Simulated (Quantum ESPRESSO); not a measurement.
# Ca₂Si: infrared lines

Ca₂Si, cubic, space group Fm3̄m (No. 225); a = 6.999 Å. The modes were computed with LDA in Quantum ESPRESSO (a plane-wave cutoff of 1075 eV and 8 × 8 × 8 k-points), at the computed lattice constants. Each line is drawn with a width of 12 cm⁻¹, chosen for the plot; the lines are those of transverse modes, and the longitudinal ones of polar modes lie higher.

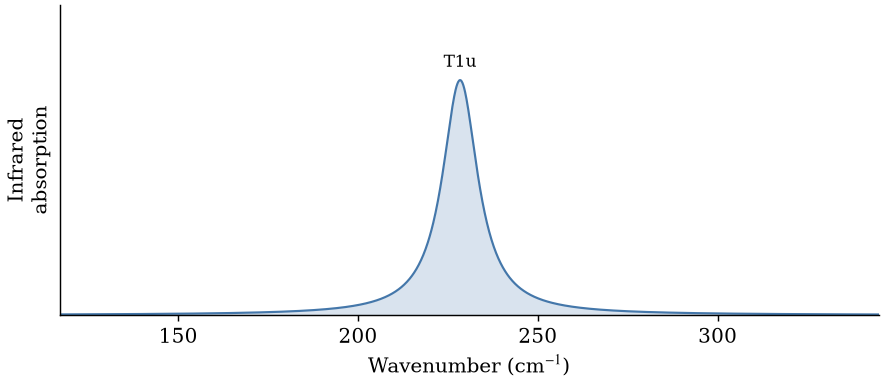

The primitive cell has three atoms, so there are 6 optical modes at the zone centre; they fall on two frequencies. Only the T1u mode at 228.4 cm⁻¹ shows in the infrared spectrum.

| frequency (cm⁻¹) | modes | symmetry | infrared (strongest = 100) |
| --- | --- | --- | --- |
| 195.4 | 3 | T2g | 0 |
| 228.4 | 3 | T1u | 100 |

Whether Ca₂Si takes this structure at room conditions isn't tested here.

Measured cost of this study's runs, whether or not they are used above (LDA, Ca2Si, 3 atoms, k-mesh 8×8×8, cutoff 79 Ry), on shared hosts:

| program | run | hardware | wall time |
| --- | --- | --- | --- |
| Quantum ESPRESSO's pw.x | SCF | 4 MPI ranks of Intel Xeon Platinum 8488C (Sapphire Rapids) | 19 s |
| Quantum ESPRESSO's ph.x | phonons by linear response | 4 MPI ranks of Intel Xeon Platinum 8488C (Sapphire Rapids) | 6.3 min |
| Quantum ESPRESSO's dynmat.x | zone-centre modes, IR and Raman | 1 thread of Intel Xeon Platinum 8488C (Sapphire Rapids) | 0.67 s |

Each time is that of one step. Some steps read the files of earlier runs, which need not all be listed here.

[This study's Quantum ESPRESSO runs used version 7.5.]
